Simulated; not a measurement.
# MoP: vibrational heat capacity

MoP, hexagonal, space group P6̄m2 (No. 187), with a = 3.241 Å and c = 3.195 Å. The phonons behind the curve were computed with PBE from force constants that density-functional perturbation theory gave on 3 × 3 × 4 wavevectors (a plane-wave cutoff of 420 eV and 15 × 15 × 12 k-points), at the computed lattice constants.

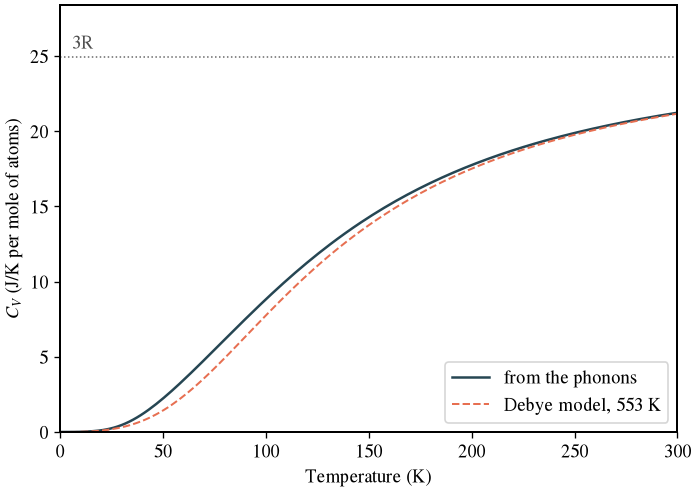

At 300 K the heat capacity is 21.2 J/K per mole of atoms, 85 % of the classical 3R = 24.9. Half of 3R is reached at 131 K. The highest phonon frequency is 434 cm⁻¹, which corresponds to 624 K: far below that temperature the stiffest modes are hardly excited. The dashed line is a Debye model with 553 K, taken from the second moment of the spectrum. It departs most near 77 K, where it is 1.2 J/K lower than the sum over the computed modes. All of this is harmonic, at constant volume.

Run time: 6 min on 4 threads of AMD EPYC 7R43 (Zen 3), shared host (DFPT phonons, PBE, MoP, 2 atoms, k-mesh 15×15×12, cutoff 420 eV, q-mesh 3×3×4).
